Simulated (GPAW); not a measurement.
# Bands by layer and vacuum level of the (110) face of fcc Ca (8-atom slab), part 2 of 2

Aim: the bands that angle-resolved photoemission would see on the (110) face of fcc Ca (8-atom slab), and the vacuum level.

GPAW 26.7.0; DFT, PBEsol, PAW datasets of GPAW, plane waves, scalar-relativistic.

So far, work function, upper face (eV): step 2 (relaxing the atoms) 2.84.

**3. Bands by layer**

This is the main run. States are solved along the surface zone's path and weighed by where they lie along the normal, since photoemission sees the top layers.

run.py reads:

```python
import json
import numpy as np
from ase import Atoms
from ase.parallel import paropen
from gpaw import GPAW, PW, FermiDirac, Mixer, MixerDif, setup_paths

setup_paths.insert(0, '.')
atoms = Atoms(['Ca', 'Ca', 'Ca', 'Ca', 'Ca', 'Ca', 'Ca', 'Ca'],
              cell=[[5.5884, 0.0, 0.0], [0.0, 3.951596, 0.0], [0.0, 0.0, 29.830584]],
              scaled_positions=[[1.0, 0.0, 0.721607], [0.5, 0.5, 0.66066], [1.0, -0.0, 0.596733], [0.5, 0.5, 0.533117], [1.0, 0.0, 0.466883], [0.5, 0.5, 0.403318], [1.0, 0.0, 0.339353], [0.5, 0.5, 0.278341]],
              pbc=(True, True, True))
params = dict(mode=PW(420),
              xc='PBEsol',
              kpts={'size': (8, 10, 1), 'gamma': True},
              occupations=FermiDirac(0.05),
              nbands=-20,
              maxiter=200,
              txt='gs.txt',
              mixer=Mixer(0.05, 8, 80))
atoms.calc = calc = GPAW(**params)
atoms.get_potential_energy()
ef = calc.get_fermi_level()
nk, ns = len(calc.get_ibz_k_points()), calc.get_number_of_spins()
out = dict(free=atoms.get_potential_energy(force_consistent=True), ef=ef, nel=calc.get_number_of_electrons(), cell=atoms.cell[:], frac=atoms.get_scaled_positions(wrap=False),
           eig=[[calc.get_eigenvalues(k, s) for k in range(nk)] for s in range(ns)], forces=atoms.get_forces(apply_constraint=False))
out['v'] = calc.get_electrostatic_potential().mean(axis=(0, 1))
out['site_potential'] = calc.get_atomic_electrostatic_potentials()
dos = calc.dos(shift_fermi_level=False)
e = ef + np.arange(-30, 12, 0.05)
out['e'], out['dos'] = e - ef, dos.raw_dos(e, width=0.15)
kpts = [[0.5, 0.0, 0.0], [0.45, 0.0, 0.0], [0.4, 0.0, 0.0], [0.35, 0.0, 0.0], ..., [0.5, 0.035714, 0.0]]  # list cut here
bands = calc.fixed_density(kpts=kpts, symmetry='off', txt='bands.txt', convergence={'bands': -5})
out['band_e'] = [[bands.get_eigenvalues(k, s) for k in range(len(kpts))] for s in range(ns)]
bands.write('bands.gpw', mode='all')
with paropen('out.json', 'w') as f:
    json.dump(out, f, default=lambda a: a.tolist())
```

Launch:

```
$ gpaw-setup -f PBEsol Ca > setup.log
$ OMP_NUM_THREADS=1 mpirun -n 4 gpaw python run.py > run.log
```

Output:

```text
__  _  _
 | _ |_)|_||  |
 |__||  | ||/\| - 26.7.0

units:  Angstrom and eV
cores:  4
OpenMP: True

Versions:

Paths:

Git-hashes:

OMP_NUM_THREADS: 1

Environment variables:
  GPAW_CPUPY:          False
  GPAW_DEBUG:          False
  GPAW_MPI_BACKEND:    cgpaw
  GPAW_MPI_OPTIONS:    None
  GPAW_NO_C_EXTENSION: False
  GPAW_NO_GPU_MPI:     False
  GPAW_TRACE:          False
  GPAW_USE_GPUS:       False

Input parameters:
  mode=PW(ecut=420.0),
  kpts=MonkhorstPack(size=(8, 10, 1), gamma=True),
  maxiter=200,
  mixer=Pulay(name='pulay', nmaxold=8, beta=0.05, weight=80, sigma=0.015, g_ss=None),
  nbands=-20,
  occupations=Occupations(name='fermi-dirac', width=0.05, fixmagmom=False),
  xc=XC(name='PBEsol')

Diagonalizing LCAO Hamiltonian
Converting LCAO to pw mode
   .-------------.
  /|             |
 * |             |
 | |             |
 | |             |
 | |             |
 | |             |
 | |             |
 | |             |
 | |             |
 | |             |
 | |             |
 Ca|             |
 | |             |
 | |     Ca      |
 | |             |
 | |             |
 Ca|             |
 | |     Ca      |
 | |             |
 | |             |
 | |             |
 Ca|             |
 | |     Ca      |
 | |             |
 | |             |
 Ca|             |
 | |             |
 | |     Ca      |
 | |             |
 | |             |
 | |             |
 | |             |
 | |             |
 | |             |
 | |             |
 | |             |
 | .-------------.
 |/             /
 *-------------*

Atoms  # Å, Bohr magnetons
|   | symbol |        x |        y |         z |    initial magnetic moments |
|---|--------|----------|----------|-----------|-----------------------------|
| 0 |     Ca | 5.588400 | 0.000000 | 21.525958 | ( 0.0000,  0.0000,  0.0000) |
| 1 |     Ca | 2.794200 | 1.975798 | 19.707874 | ( 0.0000,  0.0000,  0.0000) |
| 2 |     Ca | 5.588400 | 0.000000 | 17.800894 | ( 0.0000,  0.0000,  0.0000) |
| 3 |     Ca | 2.794200 | 1.975798 | 15.903191 | ( 0.0000,  0.0000,  0.0000) |
| 4 |     Ca | 5.588400 | 0.000000 | 13.927393 | ( 0.0000,  0.0000,  0.0000) |
| 5 |     Ca | 2.794200 | 1.975798 | 12.031211 | ( 0.0000,  0.0000,  0.0000) |
| 6 |     Ca | 5.588400 | 0.000000 | 10.123098 | ( 0.0000,  0.0000,  0.0000) |
| 7 |     Ca | 2.794200 | 1.975798 |  8.303075 | ( 0.0000,  0.0000,  0.0000) |

Unit cell  # Å
| periodic |        x |        y |         z |   lengths |    angles |
|----------|----------|----------|-----------|-----------|-----------|
|      yes | 5.588400 | 0.000000 |  0.000000 |  5.588400 | 90.000000 |
|      yes | 0.000000 | 3.951596 |  0.000000 |  3.951596 | 90.000000 |
|      yes | 0.000000 | 0.000000 | 29.830584 | 29.830584 | 90.000000 |

Number of symmetries: 4
Symmetry operations  # r_c * U_cc + t_c -> r_c
|   | kind |            matrix            |
|---|------|------------------------------|
| 0 |  E   |  1, 0, 0,  0, 1, 0,  0, 0, 1 |
| 1 |  σ   |  1, 0, 0,  0,-1, 0,  0, 0, 1 |
| 2 |  σ   | -1, 0, 0,  0, 1, 0,  0, 0, 1 |
| 3 |  C2  | -1, 0, 0,  0,-1, 0,  0, 0, 1 |

BZ-sampling:
  Number of BZ points: 80
  Number of IBZ points: 30

  Monkhorst-Pack size: [8, 10, 1]
  Monkhorst-Pack shift: [0.0625, 0.05, 0.0]

K-points  # in reciprocal-cell coordinates
|     |                                coordinates |     weight |
|-----|--------------------------------------------|------------|
|   0 | (  0.00000000,   0.00000000,   0.00000000) | 0.01250000 |
|   1 | (  0.00000000,   0.10000000,   0.00000000) | 0.02500000 |
|   2 | (  0.00000000,   0.20000000,   0.00000000) | 0.02500000 |
|   3 | (  0.00000000,   0.30000000,   0.00000000) | 0.02500000 |
|   4 | (  0.00000000,   0.40000000,   0.00000000) | 0.02500000 |
|   5 | (  0.00000000,   0.50000000,   0.00000000) | 0.01250000 |
|   6 | (  0.12500000,   0.00000000,   0.00000000) | 0.02500000 |
|   7 | (  0.12500000,   0.10000000,   0.00000000) | 0.05000000 |
|   8 | (  0.12500000,   0.20000000,   0.00000000) | 0.05000000 |
|   9 | (  0.12500000,   0.30000000,   0.00000000) | 0.05000000 |
| ... |                                            |            |
|  29 | (  0.50000000,   0.50000000,   0.00000000) | 0.01250000 |

Plane wave coefficients: 12941
Cutoff: 420.0 eV

Spin-components: 1 (collinear spins)
Bands:           60
Projectors:      40
Spin-degeneracy: 2
Datatype:        complex128

  Storage: CPU
  Wave functions: 372_700_800 bytes (93_175_200 per core)
  Projectors: 136_656_960 bytes (34_164_240 per core)

Parallelization:
  kpt:    4
  domain: 1
  band:   1

Density:
  Valence electrons: 80.0
  Components: 1
  Grid points: [ 27  20 144]
  Charge: 0.0  # |e|

Potential:
  Grid points: [ 27  20 144]

species:
  Ca:
    name:    Calcium
    Z:       20.0
    valence: 10
    core:    10
    charge:  0.0  # [|e|]
    compensation charges:
      type: gauss
      rc: 0.37  # [Å]
      lmax: 2
    cutoffs:
      filter: 2.10  # [Å]
      core: 1.17  # [Å]
    projectors
    | kind |    occ | energy [eV] | rcut [Å] |
    |------|--------|-------------|----------|
    |   3s |  2.000 |     -46.952 |    1.175 |
    |   4s |  2.000 |      -3.764 |    1.175 |
    |   3p |  6.000 |     -27.950 |    1.154 |
    |    p |        |      -0.738 |    1.154 |
    |    d |        |       0.000 |    0.937 |

    Using partial waves for Ca as LCAO basis

Reference energy: -147900.420634  # eV

eigensolver:
  PPCG
  Converge bands: occupied
  niter=2

density mixing:
  Pulay-Mixer
  Linear mixing parameters: 0.05
  Old densities: 8
  Fourier metric: weight=80, sigma=0.015

occupation numbers:
  Fermi-Dirac:
    width: 0.0500  # eV

poisson solver:
  ecut: 3360.0  # eV

xc functional:
  name: PBEsol with 2 nearest neighbor stencil

Initialization done in: 4.248 s

convergence criteria:
- Maximum [total energy] change in last 3 cyles: 0.0005 eV / valence electron
- Maximum integral of absolute [dens]ity change: 0.0001 electrons / valence electron
- Maximum integral of absolute [eigenst]ate change: 4e-08 eV^2 / valence electron
maximum number of iterations: 200

SCF iterations
|iter     |     time |      energy | eigst |  dens |
|---------|----------|-------------|-------|-------|
|iter:   1|       0s |  -14.062351 | +0.20 |       |
|iter:   2|       5s |  -16.069801 | -0.64 | -1.48 |
|iter:   3|      11s |  -16.495772 | -1.31 | -1.50 |
|iter:   4|      17s |  -16.325653 | -1.94 | -1.45 |
|iter:   5|      23s |  -16.220974 | -2.47 | -1.53 |
|iter:   6|      28s |  -16.177616 | -2.91 | -1.58 |
|iter:   7|      34s |  -16.116384 | -2.81 | -1.63 |
|iter:   8|      40s |  -16.123641 | -3.43 | -1.75 |
|iter:   9|      46s |  -16.121938c| -3.05 | -1.81 |
|iter:  10|      52s |  -16.120995c| -4.09 | -2.17 |
|iter:  11|      58s |  -16.125018c| -4.48 | -2.25 |
|iter:  12|      64s |  -16.125194c| -4.39 | -2.43 |
|iter:  13|      70s |  -16.125694c| -5.22 | -2.67 |
|iter:  14|      75s |  -16.125996c| -5.45 | -2.85 |
|iter:  15|      81s |  -16.126093c| -5.70 | -3.05 |
|iter:  16|      87s |  -16.126114c| -6.34 | -3.43 |
|iter:  17|      93s |  -16.126129c| -6.91 | -3.54 |
|iter:  18|      99s |  -16.126133c| -6.94 | -3.64 |
|iter:  19|     105s |  -16.126137c| -7.72c| -3.86 |
|iter:  20|     110s |  -16.126139c| -7.83c| -3.94 |
|iter:  21|     113s |  -16.126142c| -7.84c| -4.07c|

Converged in 21 steps
SCF loop duration: 119.341 s (5.683 s/step)
Energy contributions relative to reference atoms: (reference = -147900.420634)

Energy contributions:
  Kinetic:          -2.800329
  Coulomb:          19.181214
  Zero:             -3.983368
  External:          0.000000
  Xc:              -28.474639
  Entropy:          -0.098041
  Spinorbit:         0.000000
  ----------------------------
  Free energy:     -16.175163
  Extrapolated:    -16.126142

dipole moment: (-74.110646, -52.404147, 0.000066)  # |e|*Ang

Fermi level: 0.371
Eigenvalues  # (at kpt = [0.000, 0.000, 0.000])
| band index |      eig [eV] | occ [0-2] |
|------------|---------------|-----------|
|          0 |       -42.209 |     2.000 |
|        ... |               |           |
|         32 |        -3.539 |     2.000 |
|         33 |        -3.159 |     2.000 |
|         34 |        -2.513 |     2.000 |
|         35 |        -1.690 |     2.000 |
|         36 |        -0.785 |     2.000 |
|         37 |        -0.025 |     1.999 |
|         38 |         0.047 |     1.997 |
|         39 |         0.279 |     1.727 |
|         40 |         0.649 |     0.008 |
|         41 |         0.728 |     0.002 |
|         42 |         0.965 |     0.000 |
|         43 |         1.047 |     0.000 |
|         44 |         1.073 |     0.000 |
|         45 |         1.157 |     0.000 |
|         46 |         1.308 |     0.000 |
|         47 |         1.359 |     0.000 |
|        ... |               |           |
|         59 |         2.861 |     0.000 |

No gap
No difference between direct/indirect transitions

Forces  # eV/Ang
|       x |       y |        z |
|---------|---------|----------|
| 0.00000 | 0.00000 |  0.01271 |  # Ca   0
| 0.00000 | 0.00000 | -0.03325 |  # Ca   1
| 0.00000 | 0.00000 |  0.00474 |  # Ca   2
| 0.00000 | 0.00000 | -0.07063 |  # Ca   3
| 0.00000 | 0.00000 |  0.07158 |  # Ca   4
| 0.00000 | 0.00000 | -0.00686 |  # Ca   5
| 0.00000 | 0.00000 |  0.03248 |  # Ca   6
| 0.00000 | 0.00000 | -0.01137 |  # Ca   7

Force computation time: 0.706  # s
```

The job ended after 20 min (4 MPI ranks of Intel Xeon Platinum 8488C (Sapphire Rapids), shared host).

Numbers from this step:

```yaml
free_energy: -16.18 eV
fermi_energy: 0.3710 eV
work_function_upper_face: 2.854 eV
work_function_lower_face: 2.854 eV
dos_at_the_fermi_level: 11.66 states/eV/cell
```

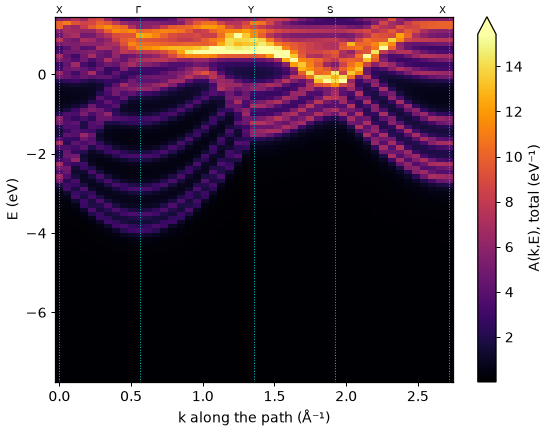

A(k,E), total over k along the path and E. Zero: Fermi level.

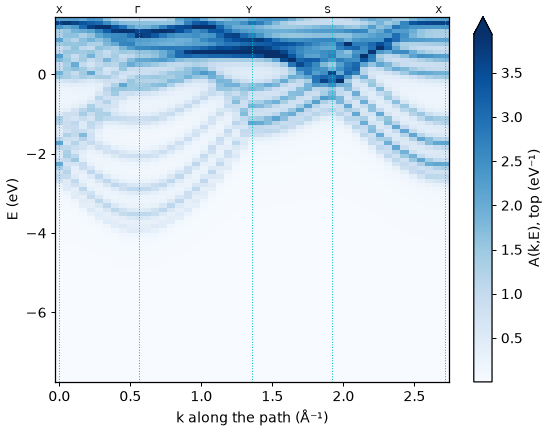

A(k,E), top over k along the path and E. Zero: Fermi level.

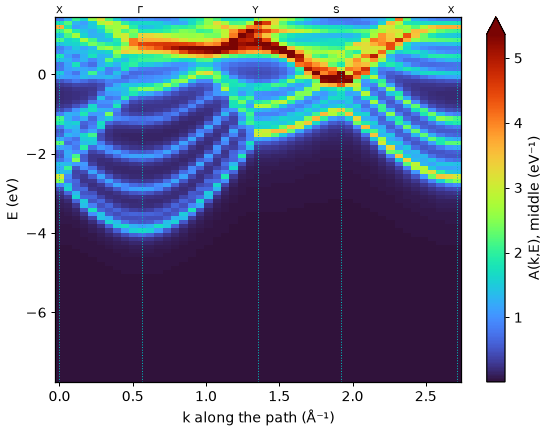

A(k,E), middle over k along the path and E. Zero: Fermi level.

Peaks of A(k,E) at the labelled points: for each region the eleven nearest the zero at most, each over 6 % of that point's highest, and the highest may be left out; weight and spread sum the levels within three half widths or 0.3 eV, so near peaks share levels. Peaks of the spectral function, the first 40 of 95 rows:

```tsv
point	weight on	E (eV)	A (1/eV)	weight near the peak	rms spread of levels (eV)
X	total	-2.62	7.016	2	0
X	total	-2.28	7.183	2	0
X	total	-1.74	6.903	2	0
X	total	-1.16	6.743	2	0
X	total	0	7	2	0
X	total	0.42	7.326	2	0
X	total	0.86	7.786	2	0
X	total	1.22	10.17	4	0.062
X	top	-2.6	1.12	0.288	0
X	top	-2.28	2.127	0.617	0
X	top	-1.74	2.141	0.629	0
X	top	-1.16	1.58	0.46	0
X	top	0	2.098	0.596	0
X	top	0.42	2.422	0.672	0
X	top	0.86	2.202	0.562	0
X	top	1.3	3.692	1.207	0.05
X	middle	-2.62	3.501	1.06	0
X	middle	-2.3	1.451	0.338	0
X	middle	-1.74	2.264	0.66	0
X	middle	-1.16	2.523	0.758	0
X	middle	0	1.635	0.458	0
X	middle	0.42	1.983	0.544	0
X	middle	0.86	2.204	0.556	0
X	middle	1.18	3.683	1.094	0.014
Γ	total	-2.06	3.374	1	0
Γ	total	-1.16	3.476	1	0
Γ	total	-0.36	6.458	3	0.129
Γ	total	-0.1	4.778	3	0.129
Γ	total	0.32	7.143	3	0.135
Γ	total	0.7	11.55	6	0.141
Γ	total	1	12.66	7	0.179
Γ	total	1.28	5.672	4	0.118
Γ	top	-2.88	1.072	0.32	0
Γ	top	-2.06	0.857	0.252	0
Γ	top	-1.16	0.969	0.28	0
Γ	top	-0.34	1.678	0.822	0.128
Γ	top	-0.1	1.491	0.822	0.128
Γ	top	0.32	2.105	0.704	0.093
Γ	top	0.7	2.678	1.183	0.142
Γ	top	1.04	4.201	1.657	0.113
```

The planar mean, electrostatic potential oscillates, so the rows of the table below give means over windows of 1.86 Å about each position, cut where the curve ends. Its maxima inside the range that stand out by 2 % of the span (Å: eV): 9.2: -1.52, 11.1: -0.945, 12.9: -1.08, 14.9: -0.749, 16.9: -1.07, 18.7: -0.949, 20.6: -1.53. Its minima: 8.3: -6.50, 10.2: -6.17, 12.0: -6.20, 13.9: -6.15, 16.0: -6.15, 17.8: -6.20, 19.7: -6.17, 21.5: -6.50.

From the Fermi level. Planar mean, electrostatic potential against z; means over each step:

```tsv
z (Å)	planar mean, electrostatic potential (eV)
0.93	2.85
2.79	2.85
4.65	2.82
6.51	1.97
8.37	-3.47
10.23	-3.36
12.09	-3.34
13.95	-3.29
15.81	-3.28
17.67	-3.34
19.53	-3.35
21.39	-3.52
23.25	1.86
25.11	2.82
26.97	2.85
28.83	2.85
```

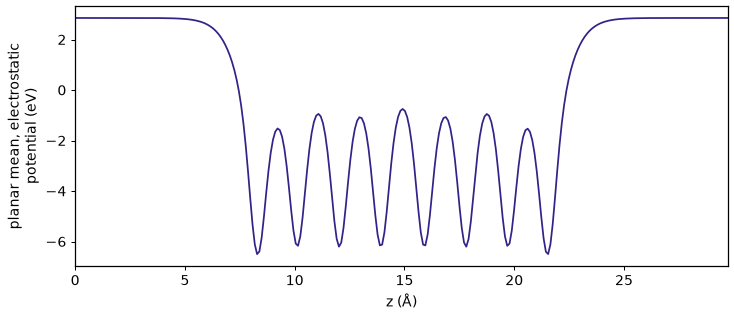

Planar mean, electrostatic potential against z.

The DOS has structure finer than the step of the table below, so its rows give means over 2 eV, whole bins alone (the curve runs from -24 to 1 eV). Peaks (eV: height): -23.7: 40.0, -22.9: 115.

Table of DOS by E, zero at the Fermi level; means over each step:

```tsv
E (eV)	DOS (states/eV/cell)
-22	12.1
-20	0
-18	0
-16	0
-14	0
-12	0
-10	0
-8	0
-6	0
-4	0.615
-2	3.70
0	11.8
```

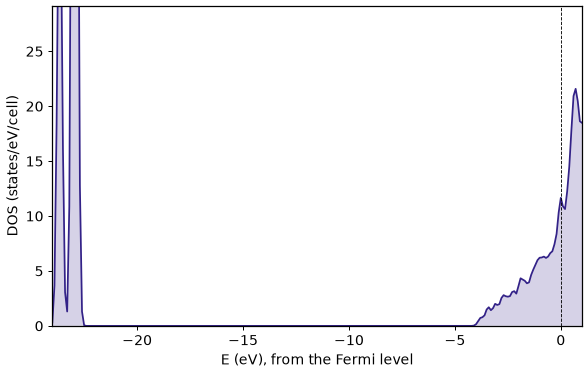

DOS against E. The peaks of deep states run off the scale.

Electrostatic potential energy averaged over the atom's compensation charge by atom:

```tsv
atom	electrostatic potential energy averaged over the atom's compensation charge (eV)
Ca1	-90.0
Ca2	-89.2
Ca3	-89.2
Ca4	-89.2
Ca5	-89.2
Ca6	-89.2
Ca7	-89.2
Ca8	-90.0
```

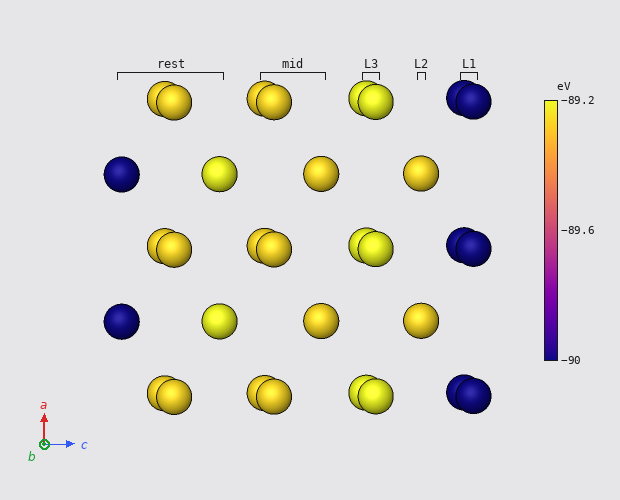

Atoms coloured by electrostatic potential energy averaged over the atom's compensation charge. 2×1×1 cells are drawn. Some periodic images of atoms are drawn too.

States with weight above 0.08 nearest the zero at X of the zone, within the window kept, -3.9 to 1.5 eV (levels that the program groups as degenerate share a row):

```tsv
E (eV)	weight, total	weight, top	weight, middle
-2.62	2.00	0.29	1.06
-2.28	2.00	0.62	0.34
-1.74	2.00	0.63	0.66
-1.16	2.00	0.46	0.76
0.00	2.00	0.60	0.46
0.42	2.00	0.67	0.54
0.86	2.00	0.56	0.56
1.19	2.00	0.24	1.08
1.31	2.00	0.96	0.01
```

States with weight above 0.08 nearest the zero at Γ of the zone, within the window kept, -3.9 to 1.5 eV (levels that the program groups as degenerate share a row):

```tsv
E (eV)	weight, total	weight, top	weight, middle
-0.40	1.00	0.15	0.55
-0.32	1.00	0.33	0.26
-0.09	1.00	0.33	0.14
0.28	1.00	0.29	0.22
0.36	1.00	0.34	0.29
0.59	1.00	0.08	0.66
0.68	1.00	0.27	0.21
0.70	1.00	0.34	0.12
0.79	1.00	0.02	0.84
0.94	1.00	0.22	0.46
```

States with weight above 0.08 nearest the zero at Y of the zone, within the window kept, -3.9 to 1.5 eV (levels that the program groups as degenerate share a row):

```tsv
E (eV)	weight, total	weight, top	weight, middle
-1.20	2.00	0.60	0.34
-0.78	2.00	0.52	0.85
-0.33	2.00	0.58	0.58
0.54	2.00	0.66	0.45
0.55	2.00	0.94	0.03
0.66	2.00	0.31	0.80
0.81	2.00	0.35	1.14
0.91	2.00	0.68	0.39
1.07	2.00	0.26	0.97
1.28	2.00	0.27	1.17
```

States with weight above 0.08 nearest the zero at S of the zone, within the window kept, -3.9 to 1.5 eV (levels that the program groups as degenerate share a row):

```tsv
E (eV)	weight, total	weight, top	weight, middle
-0.93	2.00	0.30	1.05
-0.55	2.00	0.60	0.30
-0.24	2.00	0.41	0.79
-0.18	2.00	0.42	0.67
0.00	2.00	0.37	1.06
0.04	2.00	0.60	0.77
0.41	2.00	0.65	0.58
0.59	2.00	0.50	0.63
0.84	2.00	0.70	0.37
1.13	2.00	0.64	0.57
```

The largest force component on a free atom is 0.033 eV/Å, a little over the usual target of 0.03 eV/Å.

**4. Results**

```yaml
work_function: 2.85 eV
states_held_at_the_top: 0.55 eV at Y (47 % on each face); 1.05 eV at Γ (51 % on each face); 1.31 eV at X (48 % on each face)
```

**Reading.** The Fermi level of the (110) face of fcc Ca (8-atom slab) lies 2.85 eV below the vacuum. 3 levels of weight over 0.3 between −3.0 and 1.5 eV at the labelled points keep to the outer layers (over 36 % in the top region, under 6 % in the middle), as surface states do (in so thin a slab a quantum-well level with a node in the middle can look the same); of these the nearest to the zero is at 0.55 eV (Y), an empty state that only inverse or two-photon photoemission would see. Small or evenly spaced maxima in the DOS and spectra can be ripples of the k-mesh or the slab's few quantum-well levels. The slab's own atoms span 13.2 Å, so bulk bands appear as a few quantum-well levels, and states of the two faces can mix.

[Logs are printed without paths, hosts, clocks, repeated set-up lines and the standing remarks that a program may print on its own settings, such as how far it seeks lower states.]

[Hosts, paths, dates, database ids (printed as entryN), source tags and the programs' standing remarks are cut or masked in the printed files.]

[Maps of the electrostatic potential energy from the unnamed code leave out the sawtooth potential of an applied field or a dipole correction, so their vacuum need not be flat; work functions include it.]
